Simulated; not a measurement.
## MgF2 (P4_2/mnm):Pb_Mg, thermodynamic levels from a 72-atom cell

Charge states of Pb_Mg in MgF2 (P4_2/mnm), set against the band edges. Model: a cell of 72 host atoms with 1 Mg taken out and 1 Pb put in.

Calculated with an electronic-structure code; place-levels on PBEsol runs: charge-transition levels and formation energies with image-charge correction and potential alignment at the atomic sites; PAW set soft_1.

### 1. Starting point

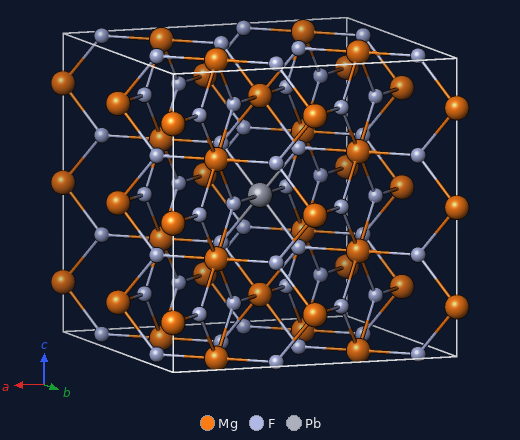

The starting structure, seen from a free direction (magnesium orange, fluorine light blue, lead light grey). Some periodic images of atoms are drawn too.

The cell holds 72 atoms: 23 Mg, 48 F and 1 Pb. Cell: a = 9.279 Å, b = 9.279 Å, c = 9.191 Å, α = 90.0°, β = 90.0°, γ = 90.0°. It derives from MgF2 (space group P4_2/mnm). Nearest the centre at fractional (0.500, 0.500, 0.667): Pb68 at 0.00 Å, F15 at 1.99 Å, F71 at 1.99 Å, F28 at 2.00 Å, F54 at 2.00 Å, F34 at 2.00 Å, F48 at 2.00 Å, Mg62 at 3.06 Å.

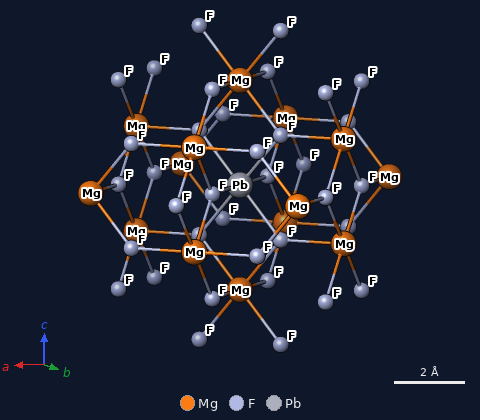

The atoms within 5 Å of the centre.

As a file:

```xyz
72
Lattice="9.2787 0.0000 0.0000 0.0000 9.2787 0.0000 0.0000 0.0000 9.1909" Properties=species:S:1:pos:R:3 pbc="T T T"
Mg    2.3197    2.3197    1.5318
Mg    0.0000    0.0000    0.0000
F     3.2315    3.2315    0.0000
F     3.7276    0.9118    1.5318
F     1.4079    1.4079    0.0000
F     0.9118    3.7276    1.5318
Mg    2.3197    2.3197    4.5955
Mg    0.0000    0.0000    3.0636
F     3.2315    3.2315    3.0636
F     3.7276    0.9118    4.5955
F     1.4079    1.4079    3.0636
F     0.9118    3.7276    4.5955
Mg    2.3197    2.3197    7.6591
Mg    0.0000    0.0000    6.1273
F     3.2315    3.2315    6.1273
F     3.7276    0.9118    7.6591
F     1.4079    1.4079    6.1273
F     0.9118    3.7276    7.6591
Mg    2.3197    6.9591    1.5318
Mg    0.0000    4.6394    0.0000
F     3.2315    7.8709    0.0000
F     3.7276    5.5512    1.5318
F     1.4079    6.0472    0.0000
F     0.9118    8.3669    1.5318
Mg    2.3197    6.9591    4.5955
Mg    0.0000    4.6394    3.0636
F     3.2315    7.8709    3.0636
F     3.7276    5.5512    4.5955
F     1.4079    6.0472    3.0636
F     0.9118    8.3669    4.5955
Mg    2.3197    6.9591    7.6591
Mg    0.0000    4.6394    6.1273
F     3.2315    7.8709    6.1273
F     3.7276    5.5512    7.6591
F     1.4079    6.0472    6.1273
F     0.9118    8.3669    7.6591
Mg    6.9591    2.3197    1.5318
Mg    4.6394    0.0000    0.0000
F     7.8709    3.2315    0.0000
F     8.3669    0.9118    1.5318
F     6.0472    1.4079    0.0000
F     5.5512    3.7276    1.5318
Mg    6.9591    2.3197    4.5955
Mg    4.6394    0.0000    3.0636
F     7.8709    3.2315    3.0636
F     8.3669    0.9118    4.5955
F     6.0472    1.4079    3.0636
F     5.5512    3.7276    4.5955
Mg    6.9591    2.3197    7.6591
Mg    4.6394    0.0000    6.1273
F     7.8709    3.2315    6.1273
F     8.3669    0.9118    7.6591
F     6.0472    1.4079    6.1273
F     5.5512    3.7276    7.6591
Mg    6.9591    6.9591    1.5318
Mg    4.6394    4.6394    0.0000
F     7.8709    7.8709    0.0000
F     8.3669    5.5512    1.5318
F     6.0472    6.0472    0.0000
F     5.5512    8.3669    1.5318
Mg    6.9591    6.9591    4.5955
Mg    4.6394    4.6394    3.0636
F     7.8709    7.8709    3.0636
F     8.3669    5.5512    4.5955
F     6.0472    6.0472    3.0636
F     5.5512    8.3669    4.5955
Mg    6.9591    6.9591    7.6591
Pb    4.6394    4.6394    6.1273
F     7.8709    7.8709    6.1273
F     8.3669    5.5512    7.6591
F     6.0472    6.0472    6.1273
F     5.5512    8.3669    7.6591
```

The host's dielectric constants go in as inputs: (2.03, 2.03, 2.06) for the electrons alone, (5.73, 5.73, 4.84) with the ions, from a response run on this crystal (DFPT, PBEsol) at that run's own cell.

The cell's shortest repeat is 9.2 Å.

### 2. What was run first

Levels follow from differences of total energies between charge states, each relaxed by itself.

Each atom starts 0.05 Å or so off its site in a random direction: a symmetric start keeps its symmetry, and would miss off-centre moves and Jahn–Teller distortions. Forces are taken at one point at (¼, ¼, ¼). The cell holds 1 electron more than the neutral one, with a uniform background that keeps it neutral on the whole. The electron count is odd, so at least one spin is unpaired; this run locks the moment at 1 μB.

The sampling was tested on the host first: at the k-points planned (1x1x1 shifted 0.25 0.25 0.25) its energy lies 0.000 eV an atom from the dense-mesh value, under the bound of 0.02 eV set for this test; that bounds the host's error, not the defect's.

One of the inputs; charge, spin and start change from state to state.

qm1_M1.relax/input.yaml

```yaml
crystal:
  lattice:
    - [4.63936861, 0.0, 0.0]
    - [0.0, 4.63936861, 0.0]
    - [0.0, 0.0, 3.06364118]
  atoms:
    - { symbol: Mg, position: [0.5, 0.5, 0.5] }
    - { symbol: Mg, position: [0.0, 0.0, 0.0] }
    - { symbol: F, position: [0.69653738, 0.69653738, 0.0] }
    - { symbol: F, position: [0.80346262, 0.19653738, 0.5] }
    - { symbol: F, position: [0.30346262, 0.30346262, 0.0] }
    - { symbol: F, position: [0.19653738, 0.80346262, 0.5] }
  supercell: [2, 2, 3]
  defects: [{ substitution: { at: 67, symbol: Pb } }]
total_charge: -1
basis:
  ecutwfc: 420
  xc_grid: 2
hamiltonian:
  xc: pbesol
  pseudopotentials: { kind: paw, paw: { folder: soft_1 }, xc_functional: pbe }
kpoints:
  mp_grid: { grid: [1, 1, 1], shift: [0.25, 0.25, 0.25] }
magnetization:
  spin_polarized: true
  initial_magnetization: 1
  spin_locking: { lock_magnetization: hard }
scf:
  occupations: { method: fixed }
  max_iter: 80
output:
  forces: true
  charged_corrections: { epsilon: [2.03, 2.03, 2.06], static_epsilon: [5.73, 5.73, 4.84] }
relax:
  f_tol: 0.02
  max_steps: 80
  random_displacement: { amplitude: 0.05, seed: 1841 }
checkpoint:
  write: "../qm1_M1.relax.run"
  compress: false
  write_wavefunctions: true
  write_every: 100000
```

Launch:

```bash
dft run input.yaml --threads 4 --pin off --max-ram 7536MiB --backend cpu --events-out ev --progress --plain --runs-dir out
```

Defect states can disperse in a cell of this size, so the energy is taken again at a 2×2×2 shifted mesh, on the relaxed structure.

The run of this state that the levels use, under PBEsol:

qm1_M1.point/input.yaml

```yaml
crystal:
  checkpoint: "../qm1_M1.relax.run"
  host: checkpoint
total_charge: -1
basis:
  ecutwfc: 420
  xc_grid: 2
hamiltonian:
  xc: pbesol
  pseudopotentials: { kind: paw, paw: { folder: soft_1 }, xc_functional: pbe }
kpoints:
  mp_grid: { grid: [2, 2, 2], shift: [0.5, 0.5, 0.5] }
magnetization:
  spin_polarized: true
  initial_magnetization: 1
  spin_locking: { lock_magnetization: hard }
scf:
  occupations: { method: fermi_dirac, width: 0.01 }
  max_iter: 80
output:
  forces: true
  eigenvalues: true
  charged_corrections:
    epsilon: [2.03, 2.03, 2.06]
    static_epsilon: [5.73, 5.73, 4.84]
    defect_position: [0.5, 0.5, 0.666667]
  eigenstates: { localisation: true }
  populations: true
  efg: {}
  band_densities: [{ bands: [v1, v1] }, { bands: [c1, c1] }]
  write_density: true
  write_potential: true
  volumetric_format: npy
  elf: true
checkpoint:
  read: "../qm1_M1.relax.run"
  write: "../qm1_M1.point.run"
  compress: false
  write_wavefunctions: false
  write_every: 100000
```

Relaxations under PBEsol at one point at (¼, ¼, ¼); times on 4 threads of Arm Neoverse V1, shared host:

| charge | moment (μB) | occupations | outcome | steps | largest displacement against the far atoms (Å) | time |
| --- | --- | --- | --- | --- | --- | --- |
| −1 | 1 | fixed | converged | 19 | 0.71 | 8.9 min |
| 0 | 0 | fixed | converged | 6 | 0.49 | 92 s |
| +1 | 1 | fixed | converged | 5 | 0.22 | 2.6 min |

Single points under PBEsol at a 2×2×2 shifted mesh; times on 4 threads of Arm Neoverse V1, shared host:

| charge | moment (μB) | occupations | outcome | time |
| --- | --- | --- | --- | --- |
| −1 | 1 | fermi-dirac | converged | 3.8 min |
| 0 | 0 | fermi-dirac | converged | 97 s |
| +1 | 1 | fermi-dirac | converged | 3.8 min |

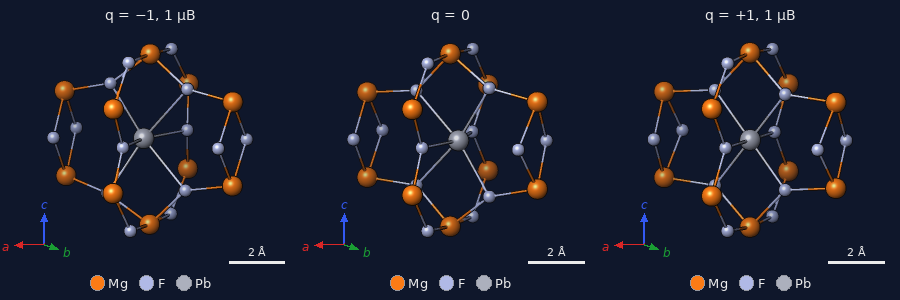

The structures near the centre after relaxation with PBEsol, by charge.

Distances (Å) from Pb68 to the nearest atoms after relaxation with PBEsol:

| charge | moment (μB) | 1. | 2. | 3. | 4. | 5. | 6. |
| --- | --- | --- | --- | --- | --- | --- | --- |
| −1 | 1 | F 2.30 | F 2.35 | F 2.41 | F 2.42 | F 2.50 | F 2.63 |
| 0 | 0 | F 2.29 | F 2.29 | F 2.32 | F 2.32 | F 2.39 | F 2.39 |
| +1 | 1 | F 2.18 | F 2.18 | F 2.21 | F 2.21 | F 2.21 | F 2.21 |

### 3. Placing the levels, PBEsol

A charged cell interacts with its images and the background, and its potential has another zero than the host's. place-levels removes the first by a point-charge model, screened by the static dielectric constant since the ions have relaxed around the charge, and the second by comparing potentials at atoms far from the defect.

The host is a run of the defect-free crystal in the same cutoffs, grids and k-points, so that basis and sampling errors cancel in part in the differences. Its band edges come from a run of the primitive cell that searches the zone for them. The host is run in a cell of 18 atoms on a matching mesh. Chemical potentials are energies per atom of Mg (hcp) and Pb (fcc), run with the same functional and cutoff.

levels.point.yaml

```yaml
host:
  run: host.point.run
  levels_from: { run: edges.point.run }
states: [qm1_M1.point.run, q0.point.run, qp1_M1.point.run]
geometry_from:
  qm1_M1.point.run: qm1_M1.relax.run
  q0.point.run: q0.relax.run
  qp1_M1.point.run: qp1_M1.relax.run
  host.point.run: host.relax.run
chemical_potentials:
  Mg:
    energy: -1912.054729
    dataset: "<sha256 of the dataset>"
  Pb:
    energy: -11757.162687
    dataset: "<sha256 of the dataset>"
epsilon: [2.03, 2.03, 2.06]
static_epsilon: [5.73, 5.73, 4.84]
vertical:
  - { from: qm1_M1.point.run, to: qm1_M1.point_neutral.run }
  - { from: qp1_M1.point.run, to: qp1_M1.point_neutral.run }
```

Launch:

```bash
dft place-levels levels.point.yaml -- --threads 4 --pin off --max-ram 7536MiB
```

Numbers of over 12 decimals in the logs are rounded to 6 here.

The log of the run:

```text
[... repeated set-up lines and file paths are left out, and long positions are rounded to six places ...]
(+1/0) 1.505 eV above the valence edge, 5.383 eV under the conduction edge
(0/-1) 7.333 eV above the valence edge (+7.531 eV without the band-filling correction), in the conduction band
formation energy of charge +1: +3.762 eV with the Fermi level at the valence edge
formation energy of charge 0: +5.267 eV with the Fermi level at the valence edge
formation energy of charge -1: +12.600 eV with the Fermi level at the valence edge
vertical -1 to 0: no energy, since no alignment is typed
  the change from vertical[0].from (qm1_M1.point.run) to vertical[0].to (qm1_M1.point_neutral.run): by its potential at epsilon [2.03, 2.03, 2.06] it stands at 0.517 0.427 0.654, with an rms radius of about 2.2 Å (1.0 1.6 1.0 Å across the planes of the cell's [...]
vertical +1 to 0: no energy, since no alignment is typed
  the change from vertical[1].from (qp1_M1.point.run) to vertical[1].to (qp1_M1.point_neutral.run): by its potential at epsilon [2.03, 2.03, 2.06] it stands at 0.499 0.500 0.666, with an rms radius of about 2.1 Å (1.2 1.2 1.3 Å across the planes of the cell's [...]
  edges by pbesol of host.levels_from (edges.point.run), its mesh sampled to repeats of 27.57 Å (the valence edge +0.099 eV and the conduction edge -0.585 eV from those of the host's own run), gap 6.887 eV; the host is sampled to repeats of 26.12 Å
  the defect's cells are sampled to repeats of 26.12 Å, like sampling
  charge +1: -94274.3228 eV with its correction of +0.710 eV, at epsilon [5.73, 5.73, 4.84], aligned at sites: +0.3033 eV, mean over 37 atomic sites at or beyond 4.60 Å from the defect at [0.5000, 0.5000, 0.6667], with +0.000000 for the charge's moments and [...]
  charge 0: +0.000 eV for its dipole among its images, +0.000 omitted
  charge -1: -94260.8767 eV with its correction of +0.063 eV, at epsilon [5.73, 5.73, 4.84], aligned at sites: +0.3441 eV, mean over 37 atomic sites at or beyond 4.60 Å from the defect at [0.5000, 0.5000, 0.6667], with -0.044579 for the charge's moments and [...]
  of states[2] (qp1_M1.point.run): its alignment with the host at atomic sites is doubtful: the mean over the far sites moves by +0.0879 eV from their farther parts to their nearer, more than 0.05 eV. [...]
  of states[1] (q0.point.run): its alignment with the host at atomic sites is doubtful: the mean over the far sites moves by +0.0712 eV from their farther parts to their nearer, more than 0.05 eV. [...]
  of states[0] (qm1_M1.point.run): it parts from the run at its places by a charge that spreads by about 1.6 Å along one vector (1.6 Å or more is wide), by its potential at epsilon [2.03, 2.03, 2.06], taken for that of held ions (one typed too small widens [...]
  of vertical[0].from (qm1_M1.point.run): its displacements don't fall off away from the defect: farther atoms stand 0.034 Å off the host's places. [...]
  of vertical[0].to (qm1_M1.point_neutral.run): its displacements don't fall off away from the defect: farther atoms stand 0.034 Å off the host's places. [...]
  of vertical[1].from (qp1_M1.point.run): its displacements don't fall off away from the defect: farther atoms stand 0.033 Å off the host's places. [...]
  of vertical[1].to (qp1_M1.point_neutral.run): its displacements don't fall off away from the defect: farther atoms stand 0.033 Å off the host's places. [...]
```

Wall time 0.4 s (4 threads of Arm Neoverse V1, shared host).

Levels between the charges placed, in eV above the valence top:

|  | gap (eV) | (+1/0) | (0/−1) |
| --- | --- | --- | --- |
| PBEsol | 6.89 | 1.50 | 7.33 |

Corrections by state:

| charge | moment (μB) | image terms and alignment (eV) | band filling (eV) | ε used | over the lowest of its charge, as the program ranks them, band filling apart (eV) |
| --- | --- | --- | --- | --- | --- |
| +1 | 1.0 | 0.710 | - | principal values (4.84, 5.73, 5.73) | 0.000 |
| 0 | 0.0 | 0.000 | - | - | 0.000 |
| −1 | 1.0 | 0.063 | -0.199 | principal values (4.84, 5.73, 5.73) | 0.000 |

The charged structures listed were also run neutral, and place-levels reads from each pair, by the potential or the spins, how wide the charge is by which they differ; that can be the carrier of either run.

| charge | rms radius (Å) | spread where it is widest against the cell (Å) | wide from (Å) | reading |
| --- | --- | --- | --- | --- |
| +1 | 2.1 | 1.31 | 1.59 | narrow |
| −1 | 2.2 | 1.65 | 1.61 | wide |

The neutral runs of these pairs need not share the spin of the lowest neutral state, and very wide values only mean spread over the cell.

From the program's caveats on the states, each cut to its opening words:

- charge +1 (1 μB): its alignment with the host at atomic sites is doubtful: the mean over the far sites moves by +0.0879 eV from their farther parts to their nearer, more than [...]
- charge +1 (1 μB): its displacements don't fall off away from the defect: farther atoms stand 0.033 Å off the host's places
- charge +1 (1 μB): flagged: stability check not made
- charge 0: its alignment with the host at atomic sites is doubtful: the mean over the far sites moves by +0.0712 eV from their farther parts to their nearer, more than [...]
- charge 0: its displacements don't fall off away from the defect: farther atoms stand 0.03 Å off the host's places
- charge −1 (1 μB): it parts from the run at its places by a charge that spreads by about 1.6 Å along one vector (1.6 Å or more is wide), by its potential at epsilon [2.03, 2.03, [...]
- charge −1 (1 μB): a band-filling correction moves a carrier to the host's band edge, which changes its energy by -0.199 eV
- charge −1 (1 μB): its alignment with the host at atomic sites is doubtful: the mean over the far sites moves by +0.0549 eV from their farther parts to their nearer, more than [...]
- charge −1 (1 μB): its displacements don't fall off away from the defect: farther atoms stand 0.034 Å off the host's places

The host's formation energy from the elements is -3.531 eV per atom; it sets how far the chemical potentials can move.

Limit set by the element alone; other compounds of these elements are not counted. Chemical potentials from the elements' reference states: F 0.00 eV, Mg -10.59 eV, Pb 0.00 eV. Formation energy by charge state (F-rich; gap 6.89 eV):

| charge | at valence top (eV) | at conduction bottom (eV) | correction included (eV) |
| --- | --- | --- | --- |
| +1 | -6.83 | 0.06 | 0.71 |
| 0 | -5.33 | -5.33 | 0.00 |
| −1 | 2.01 | -4.88 | -0.14 |

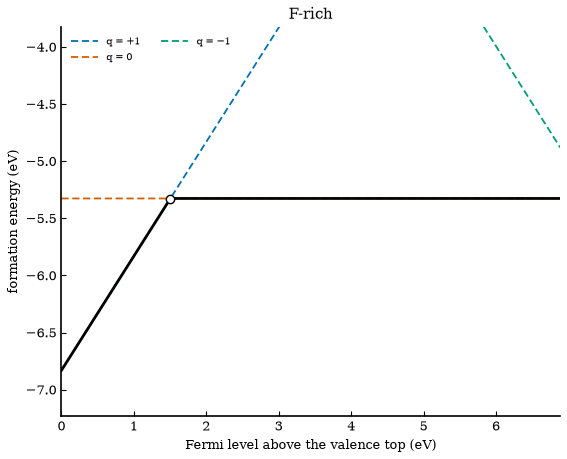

Formation energy against Fermi level; the thick line follows the lowest charge state and circles mark the transition levels.

Limit set by the element alone; other compounds of these elements are not counted. Chemical potentials from the elements' reference states: Mg 0.00 eV, F -5.30 eV, Pb 0.00 eV. Formation energies (Mg-rich), with the Fermi level at the valence top and at the conduction bottom (gap 6.89 eV):

| charge | at valence top (eV) | at conduction bottom (eV) | correction included (eV) |
| --- | --- | --- | --- |
| +1 | 3.76 | 10.65 | 0.71 |
| 0 | 5.27 | 5.27 | 0.00 |
| −1 | 12.60 | 5.71 | -0.14 |

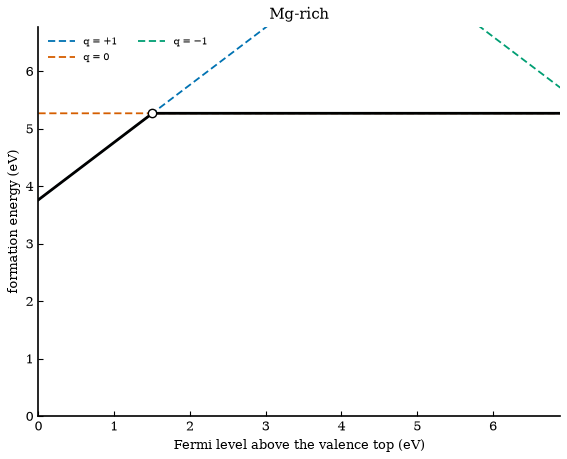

Formation energy against Fermi level; the thick line follows the lowest charge state and circles mark the transition levels.

The charge transition levels (eV, zero at the valence-band top of the host):

|  | conduction bottom | valence top |
| --- | --- | --- |
| Pb_Mg | 6.89 | 0.00 |

|  | level | energy (eV) |
| --- | --- | --- |
| Pb_Mg | (+1/0) | 1.50 |
| Pb_Mg | (0/−1) | 7.33 |

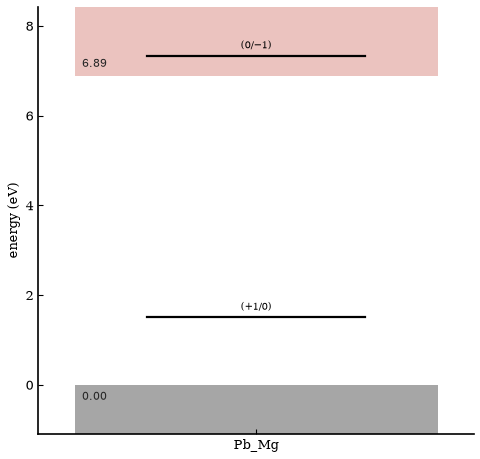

Charge transition levels. Shaded: valence and conduction bands.

### 4. Effect of the sampling

The relaxations' own energies give the levels at their sampling, for comparison.

levels.relax_mesh.yaml

```yaml
host:
  run: host.relax.run
  levels_from: { run: edges.relax.run }
states: [qm1_M1.relax.run, q0.relax.run, qp1_M1.relax.run]
chemical_potentials:
  Mg:
    energy: -1912.054729
    dataset: "<sha256 of the dataset>"
  Pb:
    energy: -11757.162687
    dataset: "<sha256 of the dataset>"
```

Launch:

```bash
dft place-levels levels.relax_mesh.yaml -- --threads 4 --pin off --max-ram 7536MiB
```

The log of the run:

```text
(+1/0) 1.505 eV above the valence edge, 5.382 eV under the conduction edge
[...]
formation energy of charge +1: +3.762 eV with the Fermi level at the valence edge
formation energy of charge 0: +5.268 eV with the Fermi level at the valence edge
formation energy of charge -1: +12.600 eV with the Fermi level at the valence edge
  edges by pbesol of host.levels_from (edges.relax.run), its mesh sampled to repeats of 27.57 Å (the valence edge +0.099 eV and the conduction edge -0.585 eV from those of the host's own run), gap 6.887 eV; the host is sampled to repeats of 13.06 Å
[... the lines on each state left out ...]
```

Wall time 0.14 s (4 threads).

Levels between neighbouring charges, in eV above the valence top:

|  | gap (eV) | (+1/0) | (0/−1) |
| --- | --- | --- | --- |
| one point at (¼, ¼, ¼) | 6.89 | 1.51 | 7.33 |
| a 2×2×2 shifted mesh | 6.89 | 1.50 | 7.33 |

Going from one point at (¼, ¼, ¼) to a 2×2×2 shifted mesh moves the levels that carry no band-filling term by up to 0.00 eV and formation energies against the elements by up to 0.00 eV; band-filling terms, which differ between samplings, are in these energies.

### 5. Results

- gap of the host: 6.89 eV (PBEsol)
- level (plus 1/0): 1.50 eV above the valence top
- level (0/minus 1): 7.33 eV above the valence top, past the conduction bottom (7.53 eV above the valence top without the band-filling term)
- lowest of the charges placed, just above the valence top (0.02 eV): +1
- lowest of the charges placed, just below the conduction bottom (0.02 eV): 0
- lowest formation energy at mid-gap of the charges run, F-rich: -5.33 eV
- lowest formation energy at mid-gap of the charges run, Mg-rich: 5.27 eV

**Reading.** Of the charges placed (−1, 0 and +1), the lowest changes at 1.50 eV (+1/0) above the valence top, in a gap of 6.89 eV. Charges above +1 were not placed, so these runs say nothing of levels that involve them. States placed: +1 at 1 μB; 0 at 0 μB; −1 at 1 μB. Other spin states or structures, where not listed, weren't placed. The program finds carriers beyond a band edge of the host and adds a band-filling term at charge −1 (-0.20 eV); steps to such a charge show no bound level, and a defect level inside a band would be read the same way. Pb is taken at its element; compounds, which aren't counted here, bound the chemical potentials and would shift these formation energies. The lowest formation energy (F-rich) is negative across the gap, so the defect would form by itself: these chemical potentials lie beyond what competing compounds allow, or the host is unstable against it. Going from one point at (¼, ¼, ¼) to a 2×2×2 shifted mesh moves the levels that carry no band-filling term by up to 0.00 eV and formation energies against the elements by up to 0.00 eV; band-filling terms, which differ between samplings, are in these energies. The program doubts the alignment of potentials for at least one state, a sign that the cell is small. Limits: PBEsol makes the gap too small and tends to spread out bound carriers; where a gas molecule sets a chemical potential or the host's formation energy, its binding is uncorrected; spin–orbit coupling, which can matter with heavy atoms, is left out.

[Logs are printed without paths, hosts, clocks, repeated set-up lines and the standing remarks that a program may print on its own settings, such as how far it seeks lower states.]

[Hosts, paths, dates, database ids (printed as entryN), source tags and the programs' standing remarks are cut or masked in the printed files.]

[Where a table of states has a column of steps, it counts the stored structures, which are thinned; the runs took as many ionic steps or more.]

[A defect's name tells the site on which it was built; relaxed atoms can leave that site.]

[For some hosts the program warned that the k-mesh of the response run may be too coarse for force constants and the static dielectric constant; such warnings are not shown here.]
